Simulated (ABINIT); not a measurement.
**Band-structure run, with input and output: WP2 (part 1 of 3)**

WP2 (C2/m, 6 atoms in the cell), computed with Kohn-Sham DFT of a periodic cell, r2SCAN, JTH PAW PBE v2.0, no spin polarisation (ABINIT 10.8.3).

The structure derives from an entry of the Crystallography Open Database.

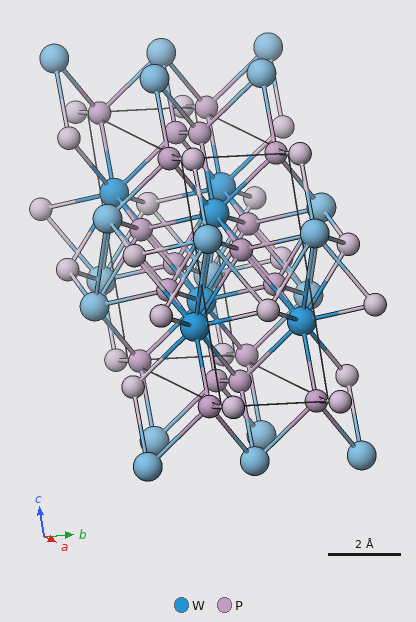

*The structure as given in the input (ball-and-stick view of the cell 2 times as large as that of the calculation, set on its symmetry axes, seen slightly off an axis; neighbours outside the cell are drawn fainter). An atom can appear more than once, as a periodic image.*

## The input
```
ndtset 2

pp_dirpath "./"
pseudos "W.GGA_PBE-JTH.xml, P.GGA_PBE-JTH.xml"

acell 8.5710186121 8.5710186121 14.1086952465
rprim
     0.9370340205    -0.3492380914     0.0000000000
     0.9370340205     0.3492380914     0.0000000000
    -0.4904018891     0.0000000000     0.8714964069
ntypat 2
znucl 74 15
natom 6
typat 1 1 2 2 2 2
xred
     0.1582000000     0.1582000000     0.7065000000
     0.8418000000     0.8418000000     0.2935000000
     0.4012000000     0.4012000000     0.6032000000
     0.5988000000     0.5988000000     0.3968000000
     0.8620000000     0.8620000000     0.9759000000
     0.1380000000     0.1380000000     0.0241000000
chkprim 0
chksymtnons 0
tolsym 1.0e-6

ecut 24.0
pawecutdg 46.0

ixc -497498
usekden 1
pawxcdev 0

occopt 3
tsmear 0.05 eV

nstep 100

iomode 3
prtwf 0
prteig 0
prtebands 0
prtden1 1
prtkden1 1
prtvha1 1
prtvclmb1 1
prtpot1 1

kptopt1 1
ngkpt1 6 6 3
nshiftk1 1
shiftk1 0.0 0.0 0.0
nband1 29
tolvrs1 1.0e-7

iscf2 -2
getden2 1
getkden2 1
nband2 35
nbdbuf2 4
tolwfr2 1.0e-11
kptopt2 -2
ndivsm2 6
prteig2 1
kptbounds2
     0.5000000000     0.5000000000    -0.5000000000
     0.0000000000     0.0000000000     0.0000000000
     0.0000000000     0.0000000000     0.5000000000
```

Command:
```bash
mpirun --bind-to none -np 4 abinit run.abi > log 2>&1
```

## Log
```
.Version 10.8.3 of ABINIT
 DATASET    1 : space group C2/m (# 12); Bravais mC (1-face-center monocl.)
================================================================================
 Values of the parameters that define the memory need for DATASET  1.
     intxc =       0    ionmov =       0      iscf =      17    lmnmax =      18
     lnmax =       6     mgfft =      64  mpssoang =       3    mqgrid =    3755
     natom =       6  nloc_mem =       2    nspden =       1   nspinor =       1
    nsppol =       1      nsym =       4    n1xccc =       1    ntypat =       2
    occopt =       3   xclevel =       2
       mpw =        3349          nfft =      102400          nkpt =          34
Pmy_natom=         2
 PAW method is used; the additional fine FFT grid is defined by:
   mgfftf=        90    nfftf =    262440
================================================================================
================================================================================

 DATASET    2 : space group C2/m (# 12); Bravais mC (1-face-center monocl.)
================================================================================
 Values of the parameters that define the memory need for DATASET  2.
     intxc =       0    ionmov =       0      iscf =      -2    lmnmax =      18
     lnmax =       6     mgfft =      64  mpssoang =       3    mqgrid =    3755
     natom =       6  nloc_mem =       2    nspden =       1   nspinor =       1
    nsppol =       1      nsym =       4    n1xccc =       1    ntypat =       2
    occopt =       3   xclevel =       2
       mpw =        3345          nfft =      102400          nkpt =          16
Pmy_natom=         2
 PAW method is used; the additional fine FFT grid is defined by:
   mgfftf=        90    nfftf =    262440
================================================================================
================================================================================

--------------------------------------------------------------------------------
------------- Echo of variables that govern the present computation ------------
--------------------------------------------------------------------------------
 -outvars: echo values of preprocessed input variables --------
            acell      8.5710186121E+00  8.5710186121E+00  1.4108695246E+01 Bohr
              amu      1.83850000E+02  3.09737620E+01
          chkprim           0
      chksymtnons           0
             ecut      2.40000000E+01 Hartree
           getden1          0
           getden2          1
          getkden1          0
          getkden2          1
             iscf1         17
             iscf2         -2
              ixc     -497498
           jdtset        1    2
           kptopt1          1
           kptopt2         -2
         kptrlatt        6    0    0      0    6    0      0    0    3
          kptrlen1     3.59199142E+01
          kptrlen2     3.00000000E+01
            natom           6
            nband1         29
            nband2         35
           nbdbuf1          0
           nbdbuf2          4
           ndtset           2
           ndivsm1          0
           ndivsm2          6
            ngfft          40      40      64
          ngfftdg          54      54      90
             nkpt1         34
             nkpt2         16
            nstep         100
             nsym           4
           ntypat           2
           occopt           3
        pawecutdg      4.60000000E+01 Hartree
         pawxcdev           0
        prtebands           0
           prteig1          0
           prteig2          1
          prtkden           1
           prtpot1          1
           prtpot2          0
         prtvclmb1          1
         prtvclmb2          0
           prtvha1          1
           prtvha2          0
            prtwf           0
            rprim      9.3703402050E-01 -3.4923809140E-01  0.0000000000E+00
                       9.3703402050E-01  3.4923809140E-01  0.0000000000E+00
                      -4.9040188910E-01  0.0000000000E+00  8.7149640690E-01
           shiftk1     0.00000000E+00  0.00000000E+00  0.00000000E+00
           shiftk2     5.00000000E-01  5.00000000E-01  5.00000000E-01
          spgroup          12
           tolsym      1.00000000E-06
           tolvrs1     1.00000000E-07
           tolvrs2     0.00000000E+00
           tolwfr1     0.00000000E+00
           tolwfr2     1.00000000E-11
           tsmear      1.83746611E-03 Hartree
            typat      1  1  2  2  2  2
          usekden           1
           useylm           1
           xangst     -1.2420370652E+00 -1.1967418736E-17  4.5969073678E+00
                       6.0806965581E+00 -2.8158889789E-16  1.9096848018E+00
                       1.2016794072E+00  1.1773166712E-16  3.9247763967E+00
                       3.6369800857E+00 -1.4730294828E-16  2.5818157729E+00
                       3.7538977998E+00 -2.5392073159E-16  6.3497832982E+00
                       1.0847616931E+00  4.7213366987E-18  1.5680887129E-01
            xcart     -2.3471098915E+00 -2.2615143844E-17  8.6868959512E+00
                       1.1490851150E+01 -5.3212589712E-16  3.6087812621E+00
                       2.2708449708E+00  2.2248060720E-16  7.4167524951E+00
                       6.8728962873E+00 -2.7836222978E-16  4.8789247183E+00
                       7.0938387462E+00 -4.7984064040E-16  1.1999351393E+01
                       2.0499025119E+00  8.9220333087E-18  2.9632582084E-01
             xred      1.5820000000E-01  1.5820000000E-01  7.0650000000E-01
                       8.4180000000E-01  8.4180000000E-01  2.9350000000E-01
                       4.0120000000E-01  4.0120000000E-01  6.0320000000E-01
                       5.9880000000E-01  5.9880000000E-01  3.9680000000E-01
                       8.6200000000E-01  8.6200000000E-01  9.7590000000E-01
                       1.3800000000E-01  1.3800000000E-01  2.4100000000E-02
            znucl       74.00000   15.00000

================================================================================

 chkinp: Checking input parameters for consistency, jdtset=   1.

 chkinp: Checking input parameters for consistency, jdtset=   2.

================================================================================
== DATASET  1 ==================================================================

--- !DatasetInfo
iteration_state: {dtset: 1, }
dimensions: {natom: 6, nkpt: 34, mband: 29, nsppol: 1, nspinor: 1, nspden: 1, mpw: 3349, }
cutoff_energies: {ecut:  24.0, pawecutdg:  46.0, }
electrons: {nelect:   4.80000000E+01, charge:   0.00000000E+00, occopt:   3.00000000E+00, tsmear:   1.83746611E-03, }
meta: {optdriver: 0, ionmov: 0, optcell: 0, iscf: 17, paral_kgb: 0, }
...

 Real(R)+Recip(G) space primitive vectors, cartesian coordinates (Bohr,Bohr^-1):
 R(1)=  8.0313360 -2.9933262  0.0000000  G(1)=  0.0622561 -0.1670383  0.0350323
 R(2)=  8.0313360  2.9933262  0.0000000  G(2)=  0.0622561  0.1670383  0.0350323
 R(3)= -6.9189308  0.0000000 12.2956772  G(3)=  0.0000000  0.0000000  0.0813294
 Unit cell volume ucvol=  5.9118620E+02 bohr^3
 Angles (23,13,12)=  1.17356348E+02  1.17356348E+02  4.08814409E+01 degrees

 Coarse grid specifications (used for wave-functions):

 getcut: wavevector=  0.0000  0.0000  0.0000  ngfft=  40  40  64
         ecut(hartree)=     24.000   => boxcut(ratio)=   2.05696

 Fine grid specifications (used for densities):

 getcut: wavevector=  0.0000  0.0000  0.0000  ngfft=  54  54  90
         ecut(hartree)=     46.000   => boxcut(ratio)=   2.06417

--- Pseudopotential description ------------------------------------------------
- pspini: atom type   1  psp file is ./W.GGA_PBE-JTH.xml
 Pseudopotential format is: paw10
 basis_size (lnmax)=  6 (lmn_size= 18), orbitals=   0   0   1   1   2   2
 Spheres core radius: rc_sph= 2.41188978
 Shapefunction is BESSEL type: shapef(r,l)=aa(1,l)*jl(q(1,l)*r)+aa(2,l)*jl(q(2,l)*r)
 Radius for shape functions =  2.10354610
 Compensation charge density is not taken into account in XC energy/potential

- pspini: atom type   2  psp file is ./P.GGA_PBE-JTH.xml
 Pseudopotential format is: paw10
 basis_size (lnmax)=  4 (lmn_size=  8), orbitals=   0   0   1   1
 Spheres core radius: rc_sph= 1.60765221
 Shapefunction is SIN type: shapef(r)=[sin(pi*r/rshp)/(pi*r/rshp)]**2
 Radius for shape functions =  1.60765221
 Compensation charge density is not taken into account in XC energy/potential

   4.60425164E+03                                ecore*ucvol(ha*bohr**3)
--------------------------------------------------------------------------------

================================================================================

--- !BeginCycle
iteration_state: {dtset: 1, }
solver: {iscf: 17, nstep: 100, nline: 4, wfoptalg: 10, }
tolerances: {tolvrs: 1.00E-07, }
...

     iter   Etot(hartree)      deltaE(h)  residm     nres2
 ETOT  1  -68.030901080380    -6.803E+01 3.838E+00 7.071E+00
 ETOT  2  -70.965275504173    -2.934E+00 2.752E-02 1.190E+01
 ETOT  3  -70.959998922162     5.277E-03 1.317E-02 4.389E+00
 ETOT  4  -70.958057567294     1.941E-03 5.157E-03 2.981E-01
 ETOT  5  -70.958120446757    -6.288E-05 2.633E-03 4.603E-02
 ETOT  6  -70.958145226837    -2.478E-05 4.358E-03 2.273E-03
 ETOT  7  -70.958147502126    -2.275E-06 3.851E-03 3.027E-04
 ETOT  8  -70.958148045471    -5.433E-07 1.766E-03 8.404E-05
 ETOT  9  -70.958147972907     7.256E-08 8.693E-04 2.338E-06
 ETOT 10  -70.958147978202    -5.295E-09 5.433E-04 3.252E-07
 ETOT 11  -70.958147978910    -7.081E-10 3.907E-04 3.167E-08

 At SCF step   11       nres2   =  3.17E-08 < tolvrs=  1.00E-07 =>converged.

Result for kinetic energy density :

--------------------------------------------------------------------------------
 Total kinetic energy density [Ha/Bohr^3]
)     Maximum=    2.0796E-01  at reduced coord.    0.1296    0.1481    0.7556
)     Minimum=    6.1036E-03  at reduced coord.    0.5185    0.5185    0.1000
   Integrated=    2.4294E+01
--------------------------------------------------------------------------------

 Cartesian components of stress tensor (hartree/bohr^3)
  sigma(1 1)= -1.27969114E-05  sigma(3 2)=  0.00000000E+00
  sigma(2 2)= -1.05627846E-04  sigma(3 1)= -4.05204118E-06
  sigma(3 3)= -4.46016302E-05  sigma(2 1)=  0.00000000E+00

--- !ResultsGS
iteration_state: {dtset: 1, }
comment   : Summary of ground state results
lattice_vectors:
- [  8.0313360,  -2.9933262,   0.0000000, ]
- [  8.0313360,   2.9933262,   0.0000000, ]
- [ -6.9189308,   0.0000000,  12.2956772, ]
lattice_lengths: [   8.57102,    8.57102,   14.10870, ]
lattice_angles: [117.356, 117.356,  40.881, ] # degrees, (23, 13, 12)
lattice_volume:   5.9118620E+02
convergence: {deltae: -7.081E-10, res2:  3.167E-08, residm:  3.907E-04, diffor: null, }
etotal    :  -7.09581480E+01
entropy   :   0.00000000E+00
fermie    :   4.05055644E-01
cartesian_stress_tensor: # hartree/bohr^3
- [ -1.27969114E-05,   0.00000000E+00,  -4.05204118E-06, ]
- [  0.00000000E+00,  -1.05627846E-04,   0.00000000E+00, ]
- [ -4.05204118E-06,   0.00000000E+00,  -4.46016302E-05, ]
pressure_GPa:   1.5988E+00
xred      :
- [  1.5820E-01,   1.5820E-01,   7.0650E-01,  W]
- [  8.4180E-01,   8.4180E-01,   2.9350E-01,  W]
- [  4.0120E-01,   4.0120E-01,   6.0320E-01,  P]
- [  5.9880E-01,   5.9880E-01,   3.9680E-01,  P]
- [  8.6200E-01,   8.6200E-01,   9.7590E-01,  P]
- [  1.3800E-01,   1.3800E-01,   2.4100E-02,  P]
cartesian_forces: # hartree/bohr
- [ -6.15536923E-04,  -1.16329978E-19,   1.70491108E-03, ]
- [  6.15536923E-04,  -4.03844383E-20,  -1.70491108E-03, ]
- [  1.71289223E-03,   2.54522320E-19,  -4.45272347E-03, ]
- [ -1.71289223E-03,   3.12209326E-19,   4.45272347E-03, ]
- [  6.81942816E-04,  -6.00644304E-20,  -1.54483319E-03, ]
- [ -6.81942816E-04,  -3.49952799E-19,   1.54483319E-03, ]
force_length_stats: {min:   1.68865497E-03, max:   4.77082237E-03, mean:   2.75736727E-03, }
...

 Integrated electronic density in atomic spheres:
 ------------------------------------------------
 Atom  Sphere_radius  Integrated_density
    1        2.41189         11.83851437
    2        2.41189         11.83851437
    3        1.60765          1.55951280
    4        1.60765          1.55951280
    5        1.60765          1.57499456
    6        1.60765          1.57499456

================================================================================

 ----iterations are completed or convergence reached----

 Mean square residual over all n,k,spin=   25.489E-07; max=  39.073E-05
 reduced coordinates (array xred) for    6 atoms
       0.158200000000      0.158200000000      0.706500000000
       0.841800000000      0.841800000000      0.293500000000
       0.401200000000      0.401200000000      0.603200000000
       0.598800000000      0.598800000000      0.396800000000
       0.862000000000      0.862000000000      0.975900000000
       0.138000000000      0.138000000000      0.024100000000
 rms dE/dt=  2.6080E-02; max dE/dt=  6.6601E-02; dE/dt below (all hartree)
    1       0.004943583864      0.004943583864     -0.025221893663
    2      -0.004943583864     -0.004943583864      0.025221893663
    3      -0.013756813059     -0.013756813059      0.066600633355
    4       0.013756813059      0.013756813059     -0.066600633355
    5      -0.005476911906     -0.005476911906      0.023713085445
    6       0.005476911906      0.005476911906     -0.023713085445

 cartesian coordinates (angstrom) at end:
    1     -1.24203706521970    -0.00000000000000     4.59690736776697
    2      6.08069655813460    -0.00000000000000     1.90968480175457
    3      1.20167940724474     0.00000000000000     3.92477639665540
    4      3.63698008567017    -0.00000000000000     2.58181577286615
    5      3.75389779976632    -0.00000000000000     6.34978329823608
    6      1.08476169314859     0.00000000000000     0.15680887128547

 cartesian forces (hartree/bohr) at end:
    1     -0.00061553692253    -0.00000000000000     0.00170491107780
    2      0.00061553692253    -0.00000000000000    -0.00170491107780
    3      0.00171289222712     0.00000000000000    -0.00445272347463
    4     -0.00171289222712     0.00000000000000     0.00445272347463
    5      0.00068194281564    -0.00000000000000    -0.00154483319330
    6     -0.00068194281564    -0.00000000000000     0.00154483319330
 frms,max,avg= 1.7918925E-03 4.4527235E-03   0.000E+00  0.000E+00  0.000E+00 h/b
```

The r2SCAN band structure behind this (6 atoms in its input) took 3.1 min of wall time on 4 MPI ranks of Arm Neoverse V2. The host was shared, so the time is rough.
